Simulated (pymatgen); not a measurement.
# Ni₂GeO₄: X-ray and neutron lines compared

Ni₂GeO₄ in the cubic space group Fd3̄m, a = 8.221 Å (computed by DFT). Both patterns were computed from this one structure by kinematic theory, for X-rays of 0.3542 Å and neutrons of 1.909 Å (nuclear scattering alone). The axis d doesn’t depend on the wavelength, so lines of the same planes stand at the same place.

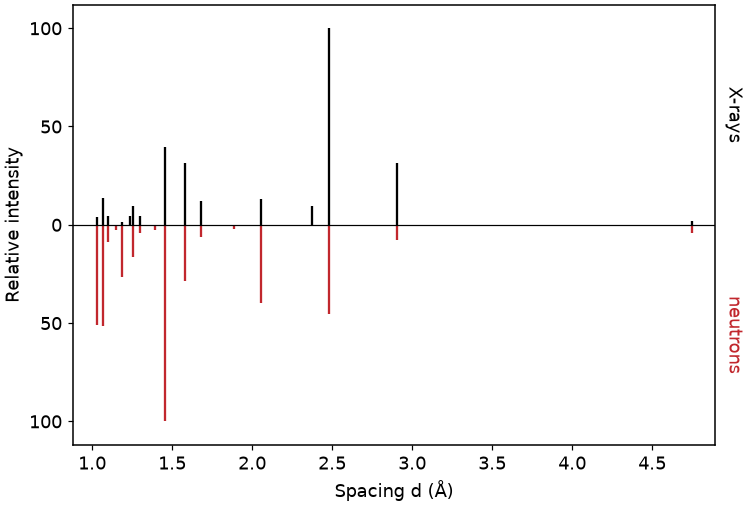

In the range that both cover, (311) (d = 2.479 Å) is the strongest line with X-rays and (440) (d = 1.453 Å) with neutrons. (440) goes from 39 % with X-rays to 100 % with neutrons. (311) goes from 100 % with X-rays to 45 % with neutrons. X-rays scatter from electrons, so Ge with 32 of them outweighs O with 8, and the atoms' scattering falls off towards small d. Neutrons scatter from nuclei, without such a fall-off, and with scattering lengths that have nothing to do with the number of electrons: 8.2 fm for Ge, 10.3 fm for Ni and 5.8 fm for O. The X-ray pattern was computed with B factors of 1.4 to 2.0 Å², the neutron pattern with the atoms at rest. Both patterns are scaled to their strongest line in the range shown; lines under about 0.5 % are missing. The run says nothing on whether this crystal structure is the stable one.

Measured cost of the runs behind these results (pymatgen, Ni2GeO4), all on 1 thread of Arm Neoverse V2, shared host:

| run | wall time |
| --- | --- |
| X-ray powder pattern | 1.3 s |
| neutron powder pattern | 1.3 s |
